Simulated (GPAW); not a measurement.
# Bands by layer and vacuum level of monolayer ZrHCl, part 2 of 2

Aim: the bands that angle-resolved photoemission would see on monolayer ZrHCl, and the vacuum level.

GPAW 26.7.0; DFT, LDA, PAW datasets of GPAW, plane waves, scalar-relativistic.

So far. Step 2 (Layer-resolved bands, DOS and potential): The largest force component on a free atom is 0.019 eV/Å, so the atoms are at rest for these settings too.

### 3. Core levels by total-energy differences

System of this step: ZrHCl. The cell holds 24 atoms: 8 Cl, 8 Zr and 8 H. Cell: a = 6.718 Å, b = 6.718 Å, c = 21.514 Å, α = 90.0°, β = 90.0°, γ = 120.0°. It derives from ZrHCl. How the cell was made: sheets cut from a layered crystal; 1 sheet. Regions: L1, 4 atoms (4 Cl); L2, 4 atoms (4 Zr); L3, 4 atoms (4 H); mid, 4 atoms (4 H); rest, 8 atoms (4 Zr and 4 Cl). Vacuum lies along c.

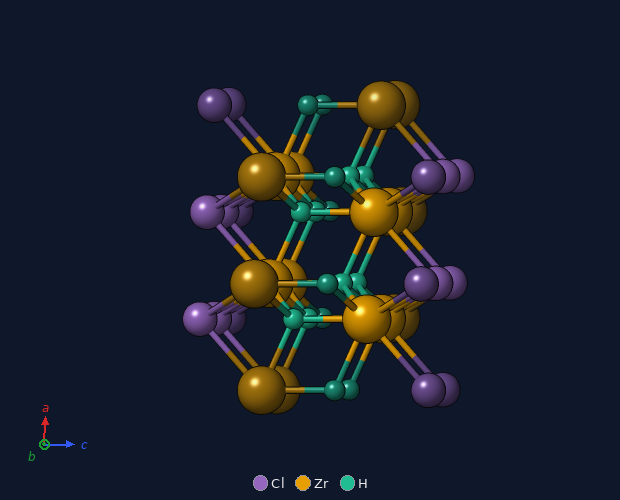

The cell of this step (chlorine purple, zirconium orange, hydrogen teal). Some periodic images of atoms are drawn too.

Core levels are what XPS measures. Each chosen atom gets a core hole in a self-consistent pass of its own, in a cell repeated 2×2×1 to part the hole from its images.

File run.py:

```python
import json
import numpy as np
from ase import Atoms
from ase.parallel import paropen
from gpaw import GPAW, PW, FermiDirac, Mixer, MixerDif, setup_paths

setup_paths.insert(0, '.')
atoms = Atoms(['Cl', 'Cl', 'Cl', 'Cl', 'Zr', 'Zr', 'Zr', 'Zr', 'H', 'H', 'H', 'H', 'H', 'H', 'H', 'H', 'Zr', 'Zr', 'Zr', 'Zr', 'Cl', 'Cl', 'Cl', 'Cl'],
              cell=[[6.718378, 0.0, 0.0], [-3.359188, 5.818286, 0.0], [0.0, 0.0, 21.514014]],
              scaled_positions=[[0.333333, 0.166667, 0.645851], [0.333333, 0.666667, 0.645851], [0.833333, 0.166667, 0.645851], [0.833333, 0.666667, 0.645851], [0.166667, 0.333333, 0.567129], [0.166667, 0.833333, 0.567129], [0.666667, 0.333333, 0.567129], [0.666667, 0.833333, 0.567129], [0.333333, 0.166667, 0.52627], [0.333333, 0.666667, 0.52627], [0.833333, 0.166667, 0.52627], [0.833333, 0.666667, 0.52627], [0.166667, 0.333333, 0.47373], [0.166667, 0.833333, 0.47373], [0.666667, 0.333333, 0.47373], [0.666667, 0.833333, 0.47373], [0.333333, 0.166667, 0.432871], [0.333333, 0.666667, 0.432871], [0.833333, 0.166667, 0.432871], [0.833333, 0.666667, 0.432871], [0.166667, 0.333333, 0.354149], [0.166667, 0.833333, 0.354149], [0.666667, 0.333333, 0.354149], [0.666667, 0.833333, 0.354149]],
              pbc=(True, True, True))
params = dict(mode=PW(500),
              xc='LDA',
              kpts={'size': (6, 6, 1), 'gamma': True},
              occupations=FermiDirac(0.05),
              nbands=-8,
              maxiter=200,
              txt='gs.txt',
              mixer=Mixer(0.05, 8, 80))
atoms.calc = calc = GPAW(**params)
atoms.get_potential_energy()
ef = calc.get_fermi_level()
nk, ns = len(calc.get_ibz_k_points()), calc.get_number_of_spins()
out = dict(free=atoms.get_potential_energy(force_consistent=True), ef=ef, nel=calc.get_number_of_electrons(), cell=atoms.cell[:], frac=atoms.get_scaled_positions(wrap=False),
           eig=[[calc.get_eigenvalues(k, s) for k in range(nk)] for s in range(ns)], forces=atoms.get_forces(apply_constraint=False))
out['v'] = calc.get_electrostatic_potential().mean(axis=(0, 1))
out['site_potential'] = calc.get_atomic_electrostatic_potentials()
e0 = out['free'] + calc.get_reference_energy()
out['levels'] = {}
for i in [0, 4]:
    hole = atoms.copy()
    hole.calc = GPAW(**{**params, 'charge': -1, 'txt': f'hole{i}.txt', 'setups': {**params.get('setups', {}), i: 'hole' + params.get('setups', {}).get(atoms[i].symbol, '')}})
    out['levels'][i] = hole.get_potential_energy(force_consistent=True) + hole.calc.get_reference_energy() - e0
    with paropen('out.json', 'w') as f:
        json.dump(out, f, default=lambda a: a.tolist())
```

The run is started by

```
$ gpaw-setup -f LDA Cl > setup.log
$ gpaw-setup -f LDA Zr > setup.log
$ gpaw-setup -f LDA H > setup.log
$ gpaw-setup -f LDA --core-hole=2p,1.0 --name=hole Cl > setup.log
$ gpaw-setup -f LDA --core-hole=3d,1.0 --name=hole Zr > setup.log
$ OMP_NUM_THREADS=1 mpirun -n 2 gpaw python run.py > run.log
```

Numbers of over 12 decimals in the logs are rounded to 6 here.

What it wrote:

```text
__  _  _
 | _ |_)|_||  |
 |__||  | ||/\| - 26.7.0

units:  Angstrom and eV
cores:  2
OpenMP: True

Versions:

Paths:

Git-hashes:

OMP_NUM_THREADS: 1

Environment variables:
  GPAW_CPUPY:          False
  GPAW_DEBUG:          False
  GPAW_MPI_BACKEND:    cgpaw
  GPAW_MPI_OPTIONS:    None
  GPAW_NO_C_EXTENSION: False
  GPAW_NO_GPU_MPI:     False
  GPAW_TRACE:          False
  GPAW_USE_GPUS:       False

Input parameters:
  mode=PW(ecut=500.0),
  kpts=MonkhorstPack(size=(6, 6, 1), gamma=True),
  maxiter=200,
  mixer=Pulay(name='pulay', nmaxold=8, beta=0.05, weight=80, sigma=0.015, g_ss=None),
  nbands=-8,
  occupations=Occupations(name='fermi-dirac', width=0.05, fixmagmom=False),
  xc=XC(name='LDA')

Diagonalizing LCAO Hamiltonian
Converting LCAO to pw mode

             Cl      Cl

          Zr   Cl Zr   Cl

          H Zr    H Zr

            HZrH    HZrH

          Cl   Zr Cl   Zr

            Cl      Cl

Atoms  # Å, Bohr magnetons
|    | symbol |         x |        y |         z |    initial magnetic moments |
|----|--------|-----------|----------|-----------|-----------------------------|
|  0 |     Cl |  1.679591 | 0.969716 | 13.894847 | ( 0.0000,  0.0000,  0.0000) |
|  1 |     Cl | -0.000003 | 3.878859 | 13.894847 | ( 0.0000,  0.0000,  0.0000) |
|  2 |     Cl |  5.038780 | 0.969716 | 13.894847 | ( 0.0000,  0.0000,  0.0000) |
[...]
|  4 |     Zr |  0.000004 | 1.939427 | 12.201221 | ( 0.0000,  0.0000,  0.0000) |
|  5 |     Zr | -1.679590 | 4.848570 | 12.201221 | ( 0.0000,  0.0000,  0.0000) |
|  6 |     Zr |  3.359193 | 1.939427 | 12.201221 | ( 0.0000,  0.0000,  0.0000) |
[...]
|  8 |      H |  1.679591 | 0.969716 | 11.322180 | ( 0.0000,  0.0000,  0.0000) |
|  9 |      H | -0.000003 | 3.878859 | 11.322180 | ( 0.0000,  0.0000,  0.0000) |
| 10 |      H |  5.038780 | 0.969716 | 11.322180 | ( 0.0000,  0.0000,  0.0000) |
[...]
| 14 |      H |  3.359193 | 1.939427 | 10.191834 | ( 0.0000,  0.0000,  0.0000) |
| 15 |      H |  1.679599 | 4.848570 | 10.191834 | ( 0.0000,  0.0000,  0.0000) |
[...]
| 18 |     Zr |  5.038780 | 0.969716 |  9.312793 | ( 0.0000,  0.0000,  0.0000) |
| 19 |     Zr |  3.359186 | 3.878859 |  9.312793 | ( 0.0000,  0.0000,  0.0000) |
[...]
| 22 |     Cl |  3.359193 | 1.939427 |  7.619167 | ( 0.0000,  0.0000,  0.0000) |
| 23 |     Cl |  1.679599 | 4.848570 |  7.619167 | ( 0.0000,  0.0000,  0.0000) |

Unit cell  # Å
| periodic |         x |        y |         z |   lengths |     angles |
|----------|-----------|----------|-----------|-----------|------------|
|      yes |  6.718378 | 0.000000 |  0.000000 |  6.718378 |  90.000000 |
[...]
|    s |        |      20.858 |    0.476 |
    |    p |        |       0.000 |    0.476 |

    Using partial waves for H as LCAO basis

Reference energy: -882542.570431  # eV

eigensolver:
  PPCG
  Converge bands: occupied
  niter=2

density mixing:
  Pulay-Mixer
  Linear mixing parameters: 0.05
  Old densities: 8
  Fourier metric: weight=80, sigma=0.015

occupation numbers:
  Fermi-Dirac:
    width: 0.0500  # eV

poisson solver:
  ecut: 4000.0  # eV

xc functional:
  name: None

Initialization done in: 15.537 s

convergence criteria:
- Maximum [total energy] change in last 3 cyles: 0.0005 eV / valence electron
- Maximum integral of absolute [dens]ity change: 0.0001 electrons / valence electron
- Maximum integral of absolute [eigenst]ate change: 4e-08 eV^2 / valence electron
maximum number of iterations: 200

SCF iterations
|iter     |     time |      energy | eigst |  dens |
|---------|----------|-------------|-------|-------|
|iter:   1|       0s | -145.019363 | +0.68 |       |
|iter:   2|      45s | -143.687185 | -0.40 | -1.19 |
|iter:   3|      90s | -140.304077 | +0.24 | -1.23 |
|iter:   4|     136s | -140.120453 | -0.73 | -1.42 |
[...]
|iter:  12|     501s | -138.982496 | -1.49 | -2.09 |
|iter:  13|     547s | -138.980011 | -2.42 | -2.64 |
|iter:  14|     593s | -138.984360c| -2.39 | -2.99 |
|iter:  15|     639s | -138.981777c| -3.15 | -2.89 |
|iter:  16|     684s | -138.982481c| -3.22 | -3.18 |
[...]
|iter:  20|     868s | -138.981488c| -4.96 | -3.81 |
|iter:  21|     914s | -138.981467c| -4.79 | -3.83 |
|iter:  22|     960s | -138.981449c| -5.36 | -4.00c|
|iter:  23|    1005s | -138.981461c| -5.30 | -4.36c|
|iter:  24|    1051s | -138.981451c| -5.43 | -4.18c|
[...]
|iter:  28|    1234s | -138.981455c| -6.35 | -4.32c|
|iter:  29|    1279s | -138.981455c| -6.12 | -4.60c|
|iter:  30|    1325s | -138.981455c| -7.53c| -5.25c|

Converged in 30 steps
SCF loop duration: 1371.218 s (45.707 s/step)
Energy contributions relative to reference atoms: (reference = -882542.570431)

Energy contributions:
  Kinetic:          77.309130
  Coulomb:         -87.763272
  Zero:              2.667569
  External:          0.000000
  Xc:             -131.164492
  Entropy:          -0.060781
  Spinorbit:         0.000000
  ----------------------------
  Free energy:    -139.011846
  Extrapolated:   -138.981455

dipole moment: (0.000019, 0.000033, 0.000121)  # |e|*Ang

Fermi level: 1.109
Eigenvalues  # (at kpt = [0.000, 0.000, 0.000])
| band index |      eig [eV] | occ [0-2] |
|------------|---------------|-----------|
|          0 |       -48.343 |     2.000 |
|        ... |               |           |
|         71 |        -2.929 |     2.000 |
|         72 |        -0.631 |     2.000 |
[...]
|         86 |         3.257 |     0.000 |
|         87 |         3.257 |     0.000 |

No gap
No difference between direct/indirect transitions

Forces  # eV/Ang
|        x |        y |        z |
|----------|----------|----------|
|  0.00001 |  0.00005 | -0.00840 |  # Cl   0
|  0.00006 | -0.00004 | -0.00824 |  # Cl   1
|  0.00004 | -0.00002 | -0.00850 |  # Cl   2
[...]
| -0.00006 |  0.00004 |  0.00824 |  # Cl  22
| -0.00001 | -0.00005 |  0.00840 |  # Cl  23

Force computation time: 7.781  # s
```

Elapsed: 43 min, on 2 MPI ranks of Arm Neoverse V1, shared host.

The run was cut off at its time limit.

### 4. Results

```json
{
  "work function": "4.03 eV"
}
```

The Fermi level of monolayer ZrHCl lies 4.03 eV below the vacuum. The structure comes from a computed Materials Project entry, not from a measurement. The in-plane lattice is the parent's, not this functional's own. Small or evenly spaced maxima in the DOS and spectra can be ripples of the k-mesh.

[Logs are printed without paths, hosts, clocks, repeated set-up lines and the standing remarks that a program may print on its own settings, such as how far it seeks lower states.]

[Hosts, paths, dates, database ids (printed as entryN), source tags and the programs' standing remarks are cut or masked in the printed files.]

[Maps of the electrostatic potential energy from the unnamed code leave out the sawtooth potential of an applied field or a dipole correction, so their vacuum need not be flat; work functions include it.]
